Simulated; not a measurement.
# Absorption coefficient of TlBr

TlBr (space group Pm3̄m, No. 221); a = 3.980 Å. The run used PBE, for independent particles, on a mesh of 4 × 4 × 4 k-points, with Gaussian lines of 0.25 eV full width. The curve follows from the dielectric function.

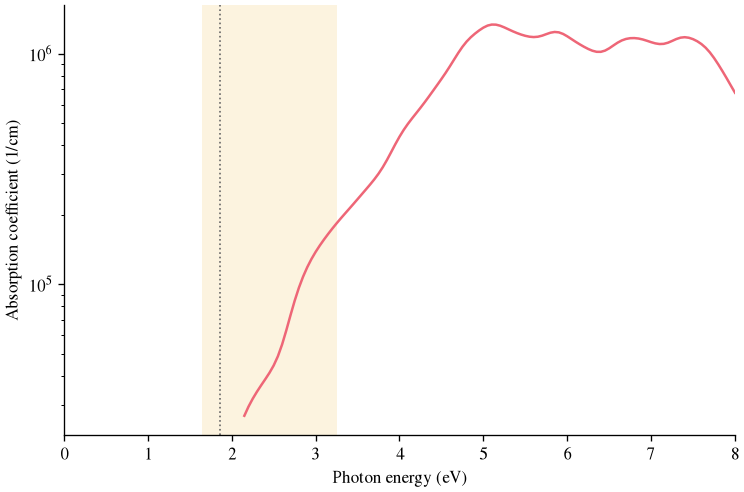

The dotted line marks the smallest vertical gap on the mesh, 1.86 eV. The absorption curve is drawn from 2.1 eV on, since nearer the gap the width of the lines shapes it. At 3.0 eV the coefficient is 140000 per cm, so the intensity falls to 1/e within 72.5 nm. Visible light is shaded.

Weak waves in the curves can still stem from the k-mesh. The attraction between electron and hole is left out; it would move strength to lower energies. Local fields are left out too. Two errors of the gap work against each other: PBE as a rule makes it too small, and leaving out spin–orbit coupling, which is sizeable for Tl, as a rule makes it too large.

Values given without a source come from calculations.

Run time: 2.1 s on 4 threads of Arm Neoverse V2, shared host (SCF and optical response, PBE, TlBr, 2 atoms, k-mesh 6×6×6, cutoff 420 eV, dense mesh 4×4×4).
